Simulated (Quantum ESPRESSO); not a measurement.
# Counting the atoms in a cell of AlFe₃

AlFe₃ (space group Fm3̄m, No. 225), with a = 5.588 Å. Cell and atoms were relaxed with LDA in Quantum ESPRESSO.

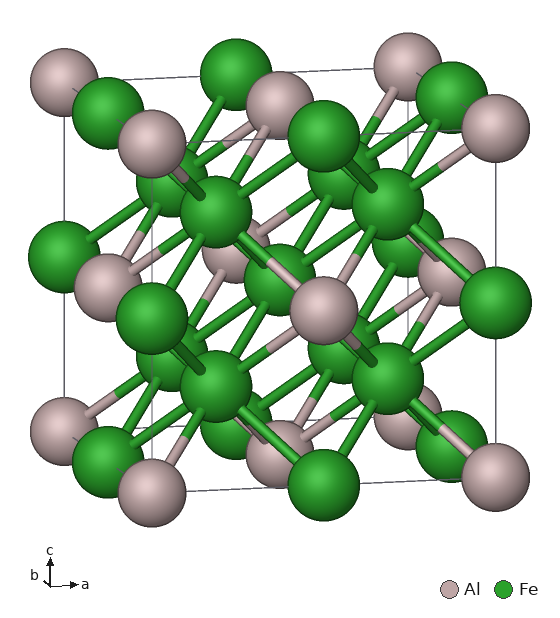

An atom on a face belongs half to this cell, one on an edge a quarter and one at a corner an eighth, since the neighbouring cells share it. That gives:

| element | place | drawn | share of each | atoms |
| --- | --- | --- | --- | --- |
| Al | at a corner | 8 | 1/8 | 1 |
| Al | on a face | 6 | 1/2 | 3 |
| Fe | on an edge | 12 | 1/4 | 3 |
| Fe | inside | 9 | 1 | 9 |

So the cell holds 4 Al and 12 Fe, which is four formula units of AlFe₃.

Its volume is 174.47 Å³ and the atoms in it weigh 778.07 u, so the density is 778.07 × 1.6605 / 174.47 = 7.41 g/cm³.

Whether AlFe₃ takes this structure at room conditions isn't tested here.

Run time: 2.3 min on 8 MPI ranks of Intel Xeon at 2.70GHz, shared host (Quantum ESPRESSO's pw.x, cell relaxation, LDA, spin-polarised, AlFe3, 4 atoms, k-mesh 10×10×10, cutoff 612.3 eV).

[This study's Quantum ESPRESSO runs used version 7.5.]
